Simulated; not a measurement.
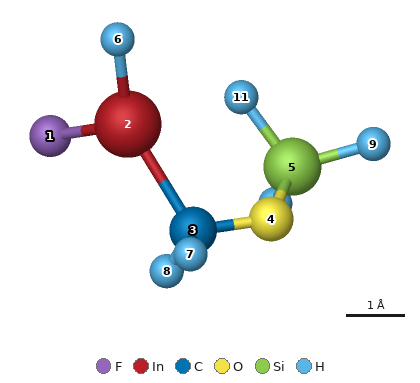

Fig. 1: The starting structure (ball-and-stick view, seen at a tilt; atoms are numbered from 1 in the order of the input). Sticks mark near contacts. Bond lengths as drawn: C–H 1.09 Å, C–In 2.19 Å, C–O 1.42 Å, F–In 1.97 Å, H–In 1.71 Å, H–Si 1.48 to 1.52 Å and O–Si 1.64 Å.

**Run report: CH$_{6}$FInOSi, molecular dynamics (part 1 of 2)**

System: CH$_{6}$FInOSi.
Method: RKS BLYP-d3bj/def2-SVP.

The geometry comes from this level: PBE0-D4/def2-TZVP. Figures and captions count atoms from 1; the log counts them from 0 in places.

### The input
```yaml
crystal:
  periodic: [false, false, false]
  atoms:
    - {symbol: F, position_ang: [-2.600637, 0.740091, 1.172039]}
    - {symbol: In, position_ang: [-0.653019, 0.733388, 1.485691]}
    - {symbol: C, position_ang: [0.145645, -1.133954, 0.663638]}
    - {symbol: O, position_ang: [1.059529, -0.897271, -0.397451]}
    - {symbol: Si, position_ang: [0.661502, 0.197051, -1.546690]}
    - {symbol: H, position_ang: [-0.167035, 2.087775, 2.405687]}
    - {symbol: H, position_ang: [0.672632, -1.691884, 1.439348]}
    - {symbol: H, position_ang: [-0.701739, -1.737483, 0.323962]}
    - {symbol: H, position_ang: [1.882041, 0.568528, -2.293266]}
    - {symbol: H, position_ang: [-0.416173, -0.260779, -2.458075]}
    - {symbol: H, position_ang: [0.117243, 1.394538, -0.794891]}
basis:
  gaussian: {orbitals: def2-SVP}
hamiltonian: {xc: {name: BLYP}, dispersion: d3bj}
md: {timestep: 0.5 fs, n_steps: 20, ensemble: nve, temperature: 1500, initial_velocities: maxwell_boltzmann, seed: 889}
```

Machine: 4 threads of Intel Xeon @ 2.90GHz, 15 GiB of memory available, shared host.

Launch command:
```bash
dft run in.yaml --threads 4 --pin off --events-out ev --progress --plain --max-ram 10444MiB
```

### Output
```
Functional definition: BLYP
  name "BLYP"
  cite "Becke, Phys. Rev. A 38, 3098 (1988) doi:10.1103/PhysRevA.38.3098"
  cite "Lee, Yang & Parr, Phys. Rev. B 37, 785 (1988) doi:10.1103/PhysRevB.37.785"
  parameter beta = 0.0042
  parameter a = 0.04918
  parameter b = 0.132
  parameter c = 0.2533
  parameter d = 0.349
  exchange = b88_x(beta = beta)
  correlation = lyp_c(a = a, b = b, c = c, d = d)
1309 factors; their error is unknown
mean field evaluation 1: about -18929.4887 eV, gradient 7.3e1 eV
mean field evaluation 2: about -18817.8616 eV, gradient 2.4e2 eV
mean field evaluation 4: about -18939.1320 eV, gradient 2.8e1 eV
mean field evaluation 8: about -18940.6865 eV, gradient 2.5e-1 eV
mean field evaluation 16: about -18940.6248 eV, gradient 4.2e-4 eV
mean field -18940.62482669 eV, -696.0551239643 hartree, gradient 1.4e-5 eV, S^2 0.000000; 0 other end points of the search recorded, 0 dependent functions left out
the calculation of the forces begins
reference -18940.62523243 eV, -696.0551388751 hartree; 32, 32 occupied and 84, 84 virtual orbitals, 1309 factors
md step     0: t =     0.00 fs  T =  1500.0 K  F+E_penalty+E_count = -18941.15536621 eV  E_kin = 1.745010 eV  conserved = -18939.41035623 eV  (28 SCF iters)
these checks for a lower state are left out or cut short: starts, cluster_reference, orbital_swaps, neighbouring_geometries, increment
1309 factors; their error is unknown
mean field -18940.61977678 eV, -696.0549383834 hartree, gradient 8.7e-6 eV, S^2 0.000000; 0 other end points of the search recorded, 0 dependent functions left out
[... from here on the field's lines of each further geometry are left out, up to the last ...]
md step     1: t =     0.50 fs  T =  1495.9 K  F+E_penalty+E_count = -18941.15006639 eV  E_kin = 1.740230 eV  conserved = -18939.40983673 eV  (31 SCF iters, 3 dispersion substeps)
md step     2: t =     1.00 fs  T =  1453.8 K  F+E_penalty+E_count = -18941.10025697 eV  E_kin = 1.691220 eV  conserved = -18939.40903737 eV  (31 SCF iters, 3 dispersion substeps)
md step     3: t =     1.50 fs  T =  1382.8 K  F+E_penalty+E_count = -18941.01688778 eV  E_kin = 1.608644 eV  conserved = -18939.40824362 eV  (31 SCF iters, 3 dispersion substeps)
md step     4: t =     2.00 fs  T =  1292.8 K  F+E_penalty+E_count = -18940.91159416 eV  E_kin = 1.504009 eV  conserved = -18939.40758518 eV  (31 SCF iters, 3 dispersion substeps)
md step     5: t =     2.50 fs  T =  1192.7 K  F+E_penalty+E_count = -18940.79452637 eV  E_kin = 1.387465 eV  conserved = -18939.40706144 eV  (31 SCF iters, 3 dispersion substeps)
md step     6: t =     3.00 fs  T =  1089.5 K  F+E_penalty+E_count = -18940.67406376 eV  E_kin = 1.267441 eV  conserved = -18939.40662241 eV  (31 SCF iters, 3 dispersion substeps)
md step     7: t =     3.50 fs  T =   989.5 K  F+E_penalty+E_count = -18940.55732845 eV  E_kin = 1.151094 eV  conserved = -18939.40623465 eV  (33 SCF iters, 3 dispersion substeps)
md step     8: t =     4.00 fs  T =   898.0 K  F+E_penalty+E_count = -18940.45056862 eV  E_kin = 1.044667 eV  conserved = -18939.40590197 eV  (33 SCF iters, 3 dispersion substeps)
md step     9: t =     4.50 fs  T =   819.5 K  F+E_penalty+E_count = -18940.35906301 eV  E_kin = 0.953406 eV  conserved = -18939.40565703 eV  (32 SCF iters, 3 dispersion substeps)
md step    10: t =     5.00 fs  T =   757.4 K  F+E_penalty+E_count = -18940.28664898 eV  E_kin = 0.881110 eV  conserved = -18939.40553878 eV  (32 SCF iters, 3 dispersion substeps)
md step    11: t =     5.50 fs  T =   713.1 K  F+E_penalty+E_count = -18940.23516936 eV  E_kin = 0.829595 eV  conserved = -18939.40557421 eV  (33 SCF iters, 3 dispersion substeps)
md step    12: t =     6.00 fs  T =   686.3 K  F+E_penalty+E_count = -18940.20412071 eV  E_kin = 0.798359 eV  conserved = -18939.40576137 eV  (33 SCF iters, 3 dispersion substeps)
md step    13: t =     6.50 fs  T =   674.5 K  F+E_penalty+E_count = -18940.19074409 eV  E_kin = 0.784686 eV  conserved = -18939.40605804 eV  (33 SCF iters, 3 dispersion substeps)
md step    14: t =     7.00 fs  T =   674.2 K  F+E_penalty+E_count = -18940.19072813 eV  E_kin = 0.784352 eV  conserved = -18939.40637648 eV  (33 SCF iters, 3 dispersion substeps)
md step    15: t =     7.50 fs  T =   681.6 K  F+E_penalty+E_count = -18940.19955358 eV  E_kin = 0.792950 eV  conserved = -18939.40660392 eV  (33 SCF iters, 3 dispersion substeps)
md step    16: t =     8.00 fs  T =   694.1 K  F+E_penalty+E_count = -18940.21413845 eV  E_kin = 0.807478 eV  conserved = -18939.40666064 eV  (33 SCF iters, 3 dispersion substeps)
md step    17: t =     8.50 fs  T =   711.2 K  F+E_penalty+E_count = -18940.23390402 eV  E_kin = 0.827319 eV  conserved = -18939.40658454 eV  (30 SCF iters, 3 dispersion substeps)
md step    18: t =     9.00 fs  T =   733.7 K  F+E_penalty+E_count = -18940.26010288 eV  E_kin = 0.853539 eV  conserved = -18939.40656340 eV  (32 SCF iters, 3 dispersion substeps)
md step    19: t =     9.50 fs  T =   761.8 K  F+E_penalty+E_count = -18940.29305915 eV  E_kin = 0.886230 eV  conserved = -18939.40682872 eV  (32 SCF iters, 3 dispersion substeps)
the calculation of the forces begins
reference -18939.79479325 eV, -696.0246207980 hartree; 32, 32 occupied and 84, 84 virtual orbitals, 1309 factors
1309 factors; their error is unknown
mean field evaluation 192: about -18939.8575 eV, gradient 4.8e-2 eV
mean field -18939.79439141 eV, -696.0246060304 hartree, gradient 2.5e-5 eV, S^2 0.000000; 1 other end points of the search recorded, 0 dependent functions left out
the calculation of the forces begins
reference -18939.79479325 eV, -696.0246207980 hartree; 32, 32 occupied and 84, 84 virtual orbitals, 1309 factors
md step    20: t =    10.00 fs  T =   792.1 K  F+E_penalty+E_count = -18940.32891039 eV  E_kin = 0.921460 eV  conserved = -18939.40745084 eV  (30 SCF iters, 3 dispersion substeps)
```

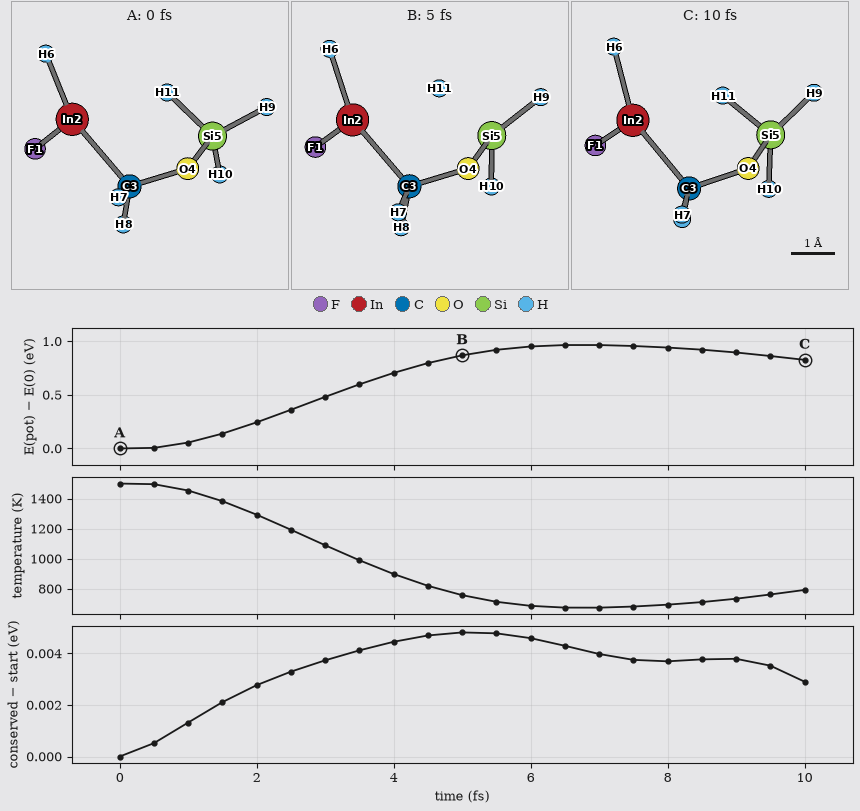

Fig. 2: Frames of the molecular dynamics (ball-and-stick, seen at a tilt) above the curves, on which the letters mark them. The trajectory kept here has 21 frames over 10 fs. The temperature starts at 1500 K, ranges from 674 to 1500 K and averages 716 K over the second half. The potential energy ends 0.826 eV above its first value. The conserved quantity stays within 0.0048 eV. After an unweighted best fit of the last frame on the first, the root-mean-square displacement is 0.28 Å, and H7 has moved furthest (0.46 Å).

```
Total energy: -18940.32931223 eV, -696.0442640082 hartree
Atom 0 at    -2.581227     0.825720     1.166973 Å, force    -1.148539    -0.103984    -0.201026 eV/Å
Atom 1 at    -0.655535     0.718443     1.469224 Å, force     1.445679     0.526609     0.907317 eV/Å
Atom 2 at     0.226587    -1.220086     0.748084 Å, force     0.695963     0.885785    -0.901442 eV/Å
Atom 3 at     1.095525    -0.905771    -0.379959 Å, force     0.438795     0.384269     1.139032 eV/Å
Atom 4 at     0.615968     0.245034    -1.532472 Å, force    -0.608760    -0.795685     1.380731 eV/Å
Atom 5 at    -0.132060     2.287160     2.168171 Å, force    -0.057908    -0.389927    -0.130085 eV/Å
Atom 6 at     0.586682    -2.073360     1.332761 Å, force     0.802465     0.237038     0.594470 eV/Å
Atom 7 at    -0.675010    -1.612790     0.365100 Å, force    -1.947097    -0.811394    -0.945285 eV/Å
Atom 8 at     1.899901     0.878953    -1.954402 Å, force    -0.213227    -0.215436    -0.772524 eV/Å
Atom 9 at    -0.471070    -0.639984    -2.122096 Å, force     0.289372     0.777049    -1.010523 eV/Å
Atom 10 at    -0.167814     1.433441    -0.875657 Å, force     0.303257    -0.494325    -0.060666 eV/Å
Dipole moment:     0.468964    -0.162931    -0.284887 e Å
```

### Trajectory as extended XYZ (Å, eV, eV/Å), 21 frames, from step=0 to step=20
```
11
Properties=species:S:1:pos:R:3:forces:R:3 step=0 time_fs=0.0 energy=-18941.15537 temperature=1500.0
F    -2.6006    0.7401    1.1720   -0.7464   0.0186  -0.0960
In   -0.6530    0.7334    1.4857    0.3299   0.1796   0.2450
C     0.1456   -1.1340    0.6636    0.1838  -0.1704  -0.0609
O     1.0595   -0.8973   -0.3975    0.5998  -0.6700   0.5052
Si    0.6615    0.1971   -1.5467   -0.1428   0.7054  -0.8893
H    -0.1670    2.0878    2.4057    0.1055   0.3253   0.2185
H     0.6726   -1.6919    1.4393    0.2088  -0.2779   0.4546
H    -0.7017   -1.7375    0.3240   -0.4833  -0.2948  -0.1183
H     1.8820    0.5685   -2.2933    0.1995   0.0691  -0.1422
H    -0.4162   -0.2608   -2.4581   -0.2019  -0.0722  -0.1872
H     0.1172    1.3945   -0.7949   -0.0528   0.1873   0.0706
11
Properties=species:S:1:pos:R:3:forces:R:3 step=1 time_fs=0.5 energy=-18941.15007 temperature=1495.9
F    -2.5985    0.7444    1.1719   -0.7927   0.0081  -0.1031
In   -0.6533    0.7325    1.4848    0.4195   0.2142   0.2783
C     0.1525   -1.1349    0.6690   -0.5971  -0.5433  -0.4807
O     1.0605   -0.8971   -0.3981    0.6065  -0.6410   0.6356
Si    0.6599    0.1986   -1.5460   -0.3267   0.9581  -0.6520
H    -0.1653    2.0995    2.3932    0.0933   0.2793   0.1948
H     0.6526   -1.7245    1.4302    0.4487  -0.2975   0.6076
H    -0.7150   -1.7526    0.3265    0.0403   0.1733   0.0178
H     1.8939    0.5882   -2.2706    0.0761   0.0371  -0.1536
H    -0.4288   -0.2931   -2.4347   -0.0920   0.0230  -0.1991
H     0.0893    1.4222   -0.7861    0.1241  -0.2115  -0.1456
11
Properties=species:S:1:pos:R:3:forces:R:3 step=2 time_fs=1.0 energy=-18941.10026 temperature=1453.8
F    -2.5964    0.7488    1.1718   -0.8371  -0.0021  -0.1090
In   -0.6536    0.7317    1.4838    0.5072   0.2575   0.3143
C     0.1593   -1.1359    0.6743   -1.2148  -0.8885  -0.7764
O     1.0616   -0.8970   -0.3987    0.6090  -0.6142   0.7606
Si    0.6583    0.2003   -1.5454   -0.4902   1.1427  -0.4667
H    -0.1634    2.1120    2.3811    0.0786   0.2236   0.1668
H     0.6337   -1.7579    1.4225    0.6226  -0.2697   0.6754
H    -0.7281   -1.7674    0.3291    0.4718   0.5713   0.1172
H     1.9059    0.6080   -2.2484   -0.0555  -0.0011  -0.1598
H    -0.4417   -0.3253   -2.4117    0.0285   0.1280  -0.2014
H     0.0616    1.4494   -0.7776    0.2798  -0.5475  -0.3210
11
Properties=species:S:1:pos:R:3:forces:R:3 step=3 time_fs=1.5 energy=-18941.01689 temperature=1382.8
F    -2.5944    0.7531    1.1717   -0.8796  -0.0120  -0.1138
In   -0.6539    0.7309    1.4829    0.5926   0.3072   0.3525
C     0.1658   -1.1371    0.6794   -1.6571  -1.2180  -0.9377
O     1.0628   -0.8971   -0.3992    0.6077  -0.5882   0.8769
Si    0.6566    0.2020   -1.5449   -0.6314   1.2627  -0.3231
H    -0.1613    2.1249    2.3695    0.0621   0.1604   0.1358
H     0.6163   -1.7919    1.4164    0.7279  -0.1756   0.6515
H    -0.7401   -1.7808    0.3319    0.8012   0.8897   0.1785
H     1.9177    0.6278   -2.2265   -0.1896  -0.0440  -0.1638
H    -0.4545   -0.3572   -2.3893    0.1536   0.2398  -0.1988
H     0.0346    1.4752   -0.7699    0.4126  -0.8220  -0.4579
11
Properties=species:S:1:pos:R:3:forces:R:3 step=4 time_fs=2.0 energy=-18940.91159 temperature=1292.8
F    -2.5926    0.7574    1.1716   -0.9203  -0.0215  -0.1178
In   -0.6542    0.7300    1.4820    0.6753   0.3612   0.3923
C     0.1721   -1.1386    0.6843   -1.9412  -1.5420  -0.9783
O     1.0640   -0.8972   -0.3995    0.6033  -0.5613   0.9818
Si    0.6549    0.2039   -1.5444   -0.7502   1.3255  -0.2091
H    -0.1591    2.1383    2.3582    0.0444   0.0920   0.1031
H     0.6006   -1.8263    1.4119    0.7741  -0.0105   0.5470
H    -0.7502   -1.7920    0.3352    1.0348   1.1314   0.2064
H     1.9291    0.6475   -2.2050   -0.3207  -0.0897  -0.1683
H    -0.4670   -0.3886   -2.3673    0.2775   0.3549  -0.1960
H     0.0086    1.4991   -0.7633    0.5232  -1.0401  -0.5611
11
Properties=species:S:1:pos:R:3:forces:R:3 step=5 time_fs=2.5 energy=-18940.79453 temperature=1192.7
F    -2.5908    0.7617    1.1714   -0.9590  -0.0305  -0.1212
In   -0.6544    0.7292    1.4811    0.7551   0.4171   0.4333
C     0.1779   -1.1403    0.6891   -2.0984  -1.8598  -0.9282
O     1.0654   -0.8974   -0.3997    0.5964  -0.5318   1.0734
Si    0.6531    0.2058   -1.5439   -0.8477   1.3402  -0.1132
H    -0.1567    2.1518    2.3471    0.0262   0.0210   0.0699
H     0.5867   -1.8608    1.4086    0.7782   0.2149   0.3865
H    -0.7578   -1.8006    0.3390    1.1852   1.3046   0.2076
H     1.9398    0.6669   -2.1840   -0.4441  -0.1364  -0.1753
H    -0.4788   -0.4191   -2.3458    0.3948   0.4697  -0.1965
H    -0.0162    1.5205   -0.7581    0.6133  -1.2090  -0.6362
```

The run behind this (11 atoms in its input) took 26 s of wall time on 4 threads of Intel Xeon Platinum 8375C. The machine was shared, and the program was a development build.
